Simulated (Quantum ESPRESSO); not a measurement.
# MnB: which magnetic order is lowest

Wanted: the moments of MnB and the energy of each order that was tried.

Main program and level: Quantum ESPRESSO 7.5; PBE; plane waves with GBRV 1.5 PBE potentials, no spin-orbit coupling.

## Step 1: The structure

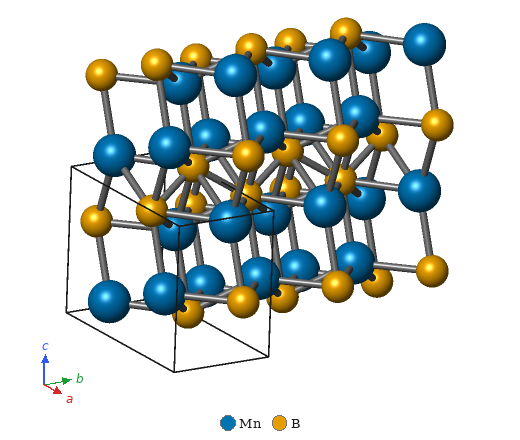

Start, viewed slightly off an axis; manganese blue, boron orange. 1×3×2 cells are drawn.

Structure file:

```cif
data_structure
_symmetry_space_group_name_H-M 'P 1'
_symmetry_Int_Tables_number 1
_cell_length_a 5.5632
_cell_length_b 2.9769
_cell_length_c 4.1472
_cell_angle_alpha 90.000
_cell_angle_beta 90.000
_cell_angle_gamma 90.000
_cell_volume 68.68
loop_
_atom_site_label
_atom_site_type_symbol
_atom_site_fract_x
_atom_site_fract_y
_atom_site_fract_z
_atom_site_occupancy
Mn1 Mn 0.17588 0.25000 0.12083 1
Mn2 Mn 0.32412 0.75000 0.62083 1
Mn3 Mn 0.67588 0.25000 0.37917 1
Mn4 Mn 0.82412 0.75000 0.87917 1
B5 B 0.03410 0.25000 0.61280 1
B6 B 0.46590 0.75000 0.11280 1
B7 B 0.53410 0.25000 0.88720 1
B8 B 0.96590 0.75000 0.38720 1
```

The cell comes from the Crystallography Open Database.

## Step 2: Run 1 (ferro ++++)

The signs are those of the starting moments on the seeded atoms, the atoms that are given a moment.

pw.in

```
&CONTROL
  calculation = 'scf'
  prefix = 'pwscf'
  outdir = './tmp'
  pseudo_dir = './pseudo'
  disk_io = 'nowf'
/
&SYSTEM
  ibrav = 0
  celldm(1) = 8
  nat = 8
  ntyp = 2
  ecutwfc = 40
  ecutrho = 280
  nbnd = 55
  occupations = 'smearing'
  smearing = 'fd'
  degauss = 0.00367493
  nspin = 2
  starting_magnetization(1) = 0.2333
  starting_magnetization(2) = 0
/
&ELECTRONS
  conv_thr = 1.6d-08
  electron_maxstep = 150
  mixing_beta = 0.3
/
ATOMIC_SPECIES
Mn     54.9380 mn_pbe_v1.5.uspp.F.UPF
B      10.8100 b_pbe_v1.4.uspp.F.UPF
CELL_PARAMETERS alat
   1.3141112951810    0.0000000000000    0.0000000000000
   0.0000000000000    0.7031789017615    0.0000000000000
   0.0000000000000    0.0000000000000    0.9796441802839
ATOMIC_POSITIONS crystal
Mn      0.1758800000    0.2500000000    0.1208300000
Mn      0.3241200000    0.7500000000    0.6208300000
Mn      0.6758800000    0.2500000000    0.3791700000
Mn      0.8241200000    0.7500000000    0.8791700000
B       0.0341000000    0.2500000000    0.6128000000
B       0.4659000000    0.7500000000    0.1128000000
B       0.5341000000    0.2500000000    0.8872000000
B       0.9659000000    0.7500000000    0.3872000000
K_POINTS automatic
6 10 8 0 0 0
```

Launch:

```bash
> OMP_NUM_THREADS=1 mpirun -n 4 pw.x -nk 4 -in pw.in > pw.out
```

Log:

```text
Program PWSCF v.7.5 starts

     Message from routine setup:
     using ibrav=0 with symmetry is DISCOURAGED, use correct ibrav instead

     K-points division:     npool     =       4
     Subspace diagonalization in iterative solution of the eigenvalue problem:

     G-vector sticks info
     --------------------
     sticks:   dense  smooth     PW     G-vecs:    dense   smooth      PW
     Sum        1299     749    239                36567    15855    2763

     Using Slab Decomposition

     bravais-lattice index     =            0
     lattice parameter (alat)  =       8.0000  a.u.
     unit-cell volume          =     463.4857 (a.u.)^3
     number of atoms/cell      =            8
     number of atomic types    =            2
     number of electrons       =        72.00
     number of Kohn-Sham states=           55
     kinetic-energy cutoff     =      40.0000  Ry
     charge density cutoff     =     280.0000  Ry
     scf convergence threshold =      1.6E-08
     mixing beta               =       0.3000
     number of iterations used =            8  plain     mixing
     Exchange-correlation=  SLA  PW   PBX  PBC
                           (   1   4   3   4   0   0   0)

     celldm(1)=   8.000000  celldm(2)=   0.000000  celldm(3)=   0.000000
     celldm(4)=   0.000000  celldm(5)=   0.000000  celldm(6)=   0.000000

     crystal axes: (cart. coord. in units of alat)
               a(1) = (   1.314111   0.000000   0.000000 )
               a(2) = (   0.000000   0.703179   0.000000 )
               a(3) = (   0.000000   0.000000   0.979644 )

     reciprocal axes: (cart. coord. in units 2 pi/alat)
               b(1) = (  0.760971  0.000000  0.000000 )
               b(2) = (  0.000000  1.422113  0.000000 )
               b(3) = (  0.000000  0.000000  1.020779 )

     PseudoPot. # 1 for Mn read from file:
     mn_pbe_v1.5.uspp.F.UPF
     Pseudo is Ultrasoft + core correction, Zval = 15.0
     Generated by new atomic code, or converted to UPF format
     Using radial grid of  859 points,  6 beta functions with:
                l(1) =   0
                l(2) =   0
                l(3) =   1
                l(4) =   1
                l(5) =   2
                l(6) =   2
     Q(r) pseudized with  8 coefficients,  rinner =    0.950   0.950   0.950
                                                       0.950   0.950

     PseudoPot. # 2 for B  read from file:
     b_pbe_v1.4.uspp.F.UPF
     Pseudo is Ultrasoft + core correction, Zval =  3.0
     Generated by new atomic code, or converted to UPF format
     Using radial grid of  781 points,  4 beta functions with:
                l(1) =   0
                l(2) =   0
                l(3) =   1
                l(4) =   1
     Q(r) pseudized with  8 coefficients,  rinner =    1.100   1.100   1.100

     atomic species   valence    mass     pseudopotential
     Mn               15.00    54.93800     Mn( 1.00)
     B                 3.00    10.81000     B ( 1.00)

     Starting magnetic structure
     atomic species   magnetization
     Mn              0.233
     B               0.000

      8 Sym. Ops., with inversion, found ( 6 have fractional translation)

   Cartesian axes

     site n.     atom                  positions (alat units)
         1        Mn     tau(   1) = (   0.2311259   0.1757947   0.1183704  )
         2        Mn     tau(   2) = (   0.4259298   0.5273842   0.6081925  )
         3        Mn     tau(   3) = (   0.8881815   0.1757947   0.3714517  )
         4        Mn     tau(   4) = (   1.0829854   0.5273842   0.8612738  )
         5        B      tau(   5) = (   0.0448112   0.1757947   0.6003260  )
         6        B      tau(   6) = (   0.6122445   0.5273842   0.1105039  )
         7        B      tau(   7) = (   0.7018668   0.1757947   0.8691403  )
         8        B      tau(   8) = (   1.2693001   0.5273842   0.3793182  )

     number of k points=   120  Fermi-Dirac smearing, width (Ry)=  0.0037

     Number of k-points >= 100: set verbosity='high' to print them.

     Dense  grid:    36567 G-vectors     FFT dimensions: (  60,  30,  48)

     Smooth grid:    15855 G-vectors     FFT dimensions: (  48,  24,  32)

     Check: negative core charge=   -0.000056
     Generating pointlists ...
     new r_m :   0.2131 (alat units)  1.7052 (a.u.) for type    1
     new r_m :   0.1752 (alat units)  1.4020 (a.u.) for type    2

     Initial potential from superposition of free atoms

     starting charge      69.9985, renormalised to      72.0000
     Starting wfcs are   68 randomized atomic wfcs

     Self-consistent Calculation

     iteration #  1     ecut=    40.00 Ry     beta= 0.30
     Davidson diagonalization with overlap
     ethr =  1.00E-02,  avg # of iterations =  2.1

     total energy              =    -868.07614253 Ry
     estimated scf accuracy    <       9.88557037 Ry

     total magnetization       =     7.12 Bohr mag/cell
     absolute magnetization    =     7.76 Bohr mag/cell

     iteration #  2     ecut=    40.00 Ry     beta= 0.30
     Davidson diagonalization with overlap
     ethr =  1.00E-02,  avg # of iterations =  2.0

     total energy              =    -870.28780088 Ry
     estimated scf accuracy    <       2.31912495 Ry

     total magnetization       =     8.39 Bohr mag/cell
     absolute magnetization    =     9.72 Bohr mag/cell

     iteration #  3     ecut=    40.00 Ry     beta= 0.30
     Davidson diagonalization with overlap
     ethr =  3.22E-03,  avg # of iterations =  1.0

     total energy              =    -870.67757840 Ry
     estimated scf accuracy    <       0.06794991 Ry

     total magnetization       =     8.39 Bohr mag/cell
     absolute magnetization    =     9.45 Bohr mag/cell

     [... further iterations left out ...]

     iteration #  9     ecut=    40.00 Ry     beta= 0.30
     Davidson diagonalization with overlap
     ethr =  1.16E-08,  avg # of iterations =  2.4

     total energy              =    -870.69736339 Ry
     estimated scf accuracy    <       0.00000216 Ry

     total magnetization       =     7.70 Bohr mag/cell
     absolute magnetization    =     8.68 Bohr mag/cell

     iteration # 10     ecut=    40.00 Ry     beta= 0.30
     Davidson diagonalization with overlap
     ethr =  3.00E-09,  avg # of iterations =  2.0

     total energy              =    -870.69736535 Ry
     estimated scf accuracy    <       0.00000050 Ry

     total magnetization       =     7.71 Bohr mag/cell
     absolute magnetization    =     8.69 Bohr mag/cell

     iteration # 11     ecut=    40.00 Ry     beta= 0.30
     Davidson diagonalization with overlap
     ethr =  6.88E-10,  avg # of iterations =  2.0

     total energy              =    -870.69736651 Ry
     estimated scf accuracy    <       0.00000005 Ry

     total magnetization       =     7.71 Bohr mag/cell
     absolute magnetization    =     8.68 Bohr mag/cell

     iteration # 12     ecut=    40.00 Ry     beta= 0.30
     Davidson diagonalization with overlap
     ethr =  6.85E-11,  avg # of iterations =  2.0

     Magnetic moment per site  (integrated on atomic sphere of radius R)
     atom   1 (R=0.213)  charge= 12.6630  magn=  1.9160
     atom   2 (R=0.213)  charge= 12.6630  magn=  1.9160
     atom   3 (R=0.213)  charge= 12.6630  magn=  1.9160
     atom   4 (R=0.213)  charge= 12.6630  magn=  1.9160
     atom   5 (R=0.175)  charge=  1.4393  magn= -0.0717
     atom   6 (R=0.175)  charge=  1.4393  magn= -0.0717
     atom   7 (R=0.175)  charge=  1.4393  magn= -0.0717
     atom   8 (R=0.175)  charge=  1.4393  magn= -0.0717

     End of self-consistent calculation

     Number of k-points >= 100: set verbosity='high' to print the bands.

     the Fermi energy is    16.9731 ev

!    total energy              =    -870.69736670 Ry
     estimated scf accuracy    <          8.9E-09 Ry
     smearing contrib. (-TS)   =      -0.00207252 Ry
     internal energy E=F+TS    =    -870.69529418 Ry

     The total energy is F=E-TS. E is the sum of the following terms:
     one-electron contribution =    -375.04988253 Ry
     hartree contribution      =     229.09195606 Ry
     xc contribution           =    -118.48360566 Ry
     ewald contribution        =    -606.25376204 Ry

     total magnetization       =     7.71 Bohr mag/cell
     absolute magnetization    =     8.68 Bohr mag/cell

     convergence has been achieved in  12 iterations

=------------------------------------------------------------------------------=
   JOB DONE.
=------------------------------------------------------------------------------=
```

Elapsed: 2.1 min, on 4 MPI ranks of Intel Xeon Platinum 8259CL at 2.50GHz (Skylake/Cascade Lake), shared host; peak memory 0.81 GiB; 8.3 min of CPU time.

Spin moment in the atom's sphere by atom:

```tsv
atom	spin moment in the atom's sphere (μB)
Mn1	1.92
Mn2	1.92
Mn3	1.92
Mn4	1.92
B5	-0.07
B6	-0.07
B7	-0.07
B8	-0.07
```

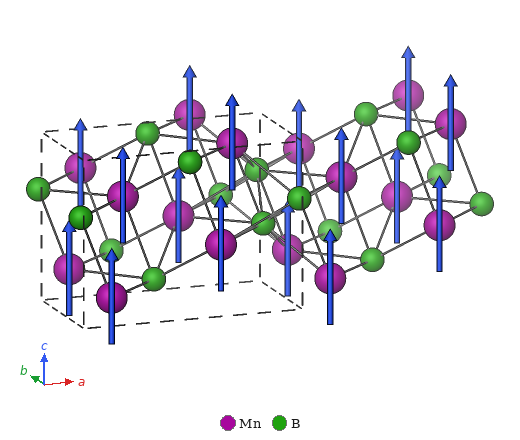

Spin moment in the atom's sphere as arrows, the longest 1.92 μB. Up and down stand for the sign. Arrows give size and sign along the axis of quantisation, drawn up and down the page. 2×2×1 cells are drawn.

Numbers from this step:

* smearing term TS: 0.02820 eV
* magnetization: 7.707 μB
* absolute magnetization: 8.676 μB
* final state: ferromagnetic

## Step 3: Start 2: antiferro +−−+

Edit pw.in of step 2 so:

```diff
@@ -11,6 +11,6 @@
   nat = 8
-  ntyp = 2
+  ntyp = 3
   ecutwfc = 40
   ecutrho = 280
-  nbnd = 55
+  nbnd = 48
   occupations = 'smearing'
@@ -20,3 +20,4 @@
   starting_magnetization(1) = 0.2333
-  starting_magnetization(2) = 0
+  starting_magnetization(2) = -0.2333
+  starting_magnetization(3) = 0
 /
@@ -28,3 +29,4 @@
 ATOMIC_SPECIES
-Mn     54.9380 mn_pbe_v1.5.uspp.F.UPF
+Mn1    54.9380 mn_pbe_v1.5.uspp.F.UPF
+Mn2    54.9380 mn_pbe_v1.5.uspp.F.UPF
 B      10.8100 b_pbe_v1.4.uspp.F.UPF
@@ -35,6 +37,6 @@
 ATOMIC_POSITIONS crystal
-Mn      0.1758800000    0.2500000000    0.1208300000
-Mn      0.3241200000    0.7500000000    0.6208300000
-Mn      0.6758800000    0.2500000000    0.3791700000
-Mn      0.8241200000    0.7500000000    0.8791700000
+Mn1     0.1758800000    0.2500000000    0.1208300000
+Mn2     0.3241200000    0.7500000000    0.6208300000
+Mn2     0.6758800000    0.2500000000    0.3791700000
+Mn1     0.8241200000    0.7500000000    0.8791700000
 B       0.0341000000    0.2500000000    0.6128000000
```

Log:

```text
[banner, memory and clock lines left out]
Program PWSCF v.7.5 starts

     Message from routine setup:
     using ibrav=0 with symmetry is DISCOURAGED, use correct ibrav instead

     bravais-lattice index     =            0
     lattice parameter (alat)  =       8.0000  a.u.
     unit-cell volume          =     463.4857 (a.u.)^3
     number of atoms/cell      =            8
     number of atomic types    =            3
     number of electrons       =        72.00
     number of Kohn-Sham states=           48
     kinetic-energy cutoff     =      40.0000  Ry
     charge density cutoff     =     280.0000  Ry
     scf convergence threshold =      1.6E-08
     mixing beta               =       0.3000
     number of iterations used =            8  plain     mixing
     Exchange-correlation=  SLA  PW   PBX  PBC
                           (   1   4   3   4   0   0   0)

     celldm(1)=   8.000000  celldm(2)=   0.000000  celldm(3)=   0.000000
     celldm(4)=   0.000000  celldm(5)=   0.000000  celldm(6)=   0.000000

     crystal axes: (cart. coord. in units of alat)
               a(1) = (   1.314111   0.000000   0.000000 )
               a(2) = (   0.000000   0.703179   0.000000 )
               a(3) = (   0.000000   0.000000   0.979644 )

     reciprocal axes: (cart. coord. in units 2 pi/alat)
               b(1) = (  0.760971  0.000000  0.000000 )
               b(2) = (  0.000000  1.422113  0.000000 )
               b(3) = (  0.000000  0.000000  1.020779 )

     PseudoPot. # 1 for Mn read from file:
     mn_pbe_v1.5.uspp.F.UPF
     Pseudo is Ultrasoft + core correction, Zval = 15.0

     PseudoPot. # 2 for Mn read from file:
     mn_pbe_v1.5.uspp.F.UPF
     Pseudo is Ultrasoft + core correction, Zval = 15.0

     PseudoPot. # 3 for B  read from file:
     b_pbe_v1.4.uspp.F.UPF
     Pseudo is Ultrasoft + core correction, Zval =  3.0

     atomic species   valence    mass     pseudopotential
     Mn1              15.00    54.93800     Mn( 1.00)
     Mn2              15.00    54.93800     Mn( 1.00)
     B                 3.00    10.81000     B ( 1.00)

     Starting magnetic structure
     atomic species   magnetization
     Mn1             0.233
     Mn2            -0.233
     B               0.000

      4 Sym. Ops., with inversion, found ( 2 have fractional translation)

   Cartesian axes

     site n.     atom                  positions (alat units)
         1        Mn1    tau(   1) = (   0.2311259   0.1757947   0.1183704  )
         2        Mn2    tau(   2) = (   0.4259298   0.5273842   0.6081925  )
         3        Mn2    tau(   3) = (   0.8881815   0.1757947   0.3714517  )
         4        Mn1    tau(   4) = (   1.0829854   0.5273842   0.8612738  )
         5        B      tau(   5) = (   0.0448112   0.1757947   0.6003260  )
         6        B      tau(   6) = (   0.6122445   0.5273842   0.1105039  )
         7        B      tau(   7) = (   0.7018668   0.1757947   0.8691403  )
         8        B      tau(   8) = (   1.2693001   0.5273842   0.3793182  )

     number of k points=   156  Fermi-Dirac smearing, width (Ry)=  0.0037

     Number of k-points >= 100: set verbosity='high' to print them.

     Dense  grid:    36567 G-vectors     FFT dimensions: (  60,  30,  45)

     Smooth grid:    15855 G-vectors     FFT dimensions: (  45,  24,  32)

     Check: negative core charge=   -0.000056
     Generating pointlists ...
     new r_m :   0.2131 (alat units)  1.7052 (a.u.) for type    1
     new r_m :   0.2131 (alat units)  1.7052 (a.u.) for type    2
     new r_m :   0.1752 (alat units)  1.4020 (a.u.) for type    3

     Initial potential from superposition of free atoms

     starting charge      69.9985, renormalised to      72.0000
     Starting wfcs are   68 randomized atomic wfcs

     Self-consistent Calculation

     iteration #  1     ecut=    40.00 Ry     beta= 0.30
     Davidson diagonalization with overlap
     ethr =  1.00E-02,  avg # of iterations =  2.0

     total energy              =    -868.03223141 Ry
     estimated scf accuracy    <       9.95417730 Ry

     total magnetization       =    -0.00 Bohr mag/cell
     absolute magnetization    =     7.75 Bohr mag/cell

     iteration #  2     ecut=    40.00 Ry     beta= 0.30
     Davidson diagonalization with overlap
     ethr =  1.00E-02,  avg # of iterations =  3.3

     total energy              =    -870.25349659 Ry
     estimated scf accuracy    <       1.96609644 Ry

     total magnetization       =    -0.00 Bohr mag/cell
     absolute magnetization    =     9.47 Bohr mag/cell

     [... further iterations left out ...]

     iteration # 16     ecut=    40.00 Ry     beta= 0.30
     Davidson diagonalization with overlap
     ethr =  2.37E-10,  avg # of iterations =  1.7

     total energy              =    -870.64382141 Ry
     estimated scf accuracy    <       0.00000047 Ry

     total magnetization       =    -0.00 Bohr mag/cell
     absolute magnetization    =     6.18 Bohr mag/cell

     iteration # 17     ecut=    40.00 Ry     beta= 0.30
     Davidson diagonalization with overlap
     ethr =  2.37E-10,  avg # of iterations =  2.0

     Magnetic moment per site  (integrated on atomic sphere of radius R)
     atom   1 (R=0.213)  charge= 12.6557  magn=  1.3813
     atom   2 (R=0.213)  charge= 12.6561  magn= -1.3815
     atom   3 (R=0.213)  charge= 12.6561  magn= -1.3815
     atom   4 (R=0.213)  charge= 12.6557  magn=  1.3813
     atom   5 (R=0.175)  charge=  1.4377  magn= -0.0068
     atom   6 (R=0.175)  charge=  1.4393  magn=  0.0068
     atom   7 (R=0.175)  charge=  1.4393  magn=  0.0068
     atom   8 (R=0.175)  charge=  1.4377  magn= -0.0068

     End of self-consistent calculation

     Number of k-points >= 100: set verbosity='high' to print the bands.

     the Fermi energy is    17.0608 ev

!    total energy              =    -870.64382153 Ry
     estimated scf accuracy    <       0.00000002 Ry
     smearing contrib. (-TS)   =      -0.00438066 Ry
     internal energy E=F+TS    =    -870.63944088 Ry

     The total energy is F=E-TS. E is the sum of the following terms:
     one-electron contribution =    -374.78230276 Ry
     hartree contribution      =     228.66910055 Ry
     xc contribution           =    -118.27247663 Ry
     ewald contribution        =    -606.25376204 Ry

     total magnetization       =    -0.00 Bohr mag/cell
     absolute magnetization    =     6.18 Bohr mag/cell

     convergence has been achieved in  17 iterations
```

Wall time 3.5 min (4 MPI ranks); peak memory 0.87 GiB; 14 min of CPU time.

Spin moment in the atom's sphere by atom:

```tsv
atom	spin moment in the atom's sphere (μB)
Mn1	1.38
Mn2	-1.38
Mn3	-1.38
Mn4	1.38
B5	-0.01
B6	0.01
B7	0.01
B8	-0.01
```

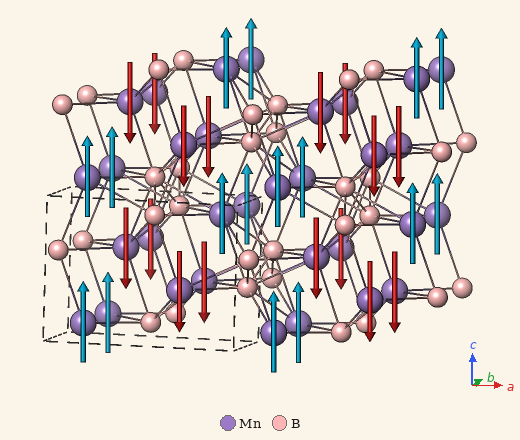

Spin moment in the atom's sphere as arrows, the longest 1.38 μB. Up and down stand for the sign. Arrows give size and sign along the axis of quantisation, drawn up and down the page. The two directions have two colours. 2×2×2 cells are drawn.

Numbers from this step:

```yaml
smearing_term_ts: 0.05960 eV
magnetization: 0 μB
absolute_magnetization: 6.183 μB
final_state: antiferromagnetic
```

[end of part 1 of 2]

[Logs and program files are shortened in this print: banners, set-up blocks, solver, clock and traceback lines can be left out without a mark of their own.]

[Logs are printed without paths, hosts, clocks, repeated set-up lines and the standing remarks that a program may print on its own settings, such as how far it seeks lower states.]

[Hosts, paths, dates, database ids (printed as entryN), source tags and the programs' standing remarks are cut or masked in the printed files.]

[Where a cell is said to come from a database of computed structures, the database is the Materials Project.]
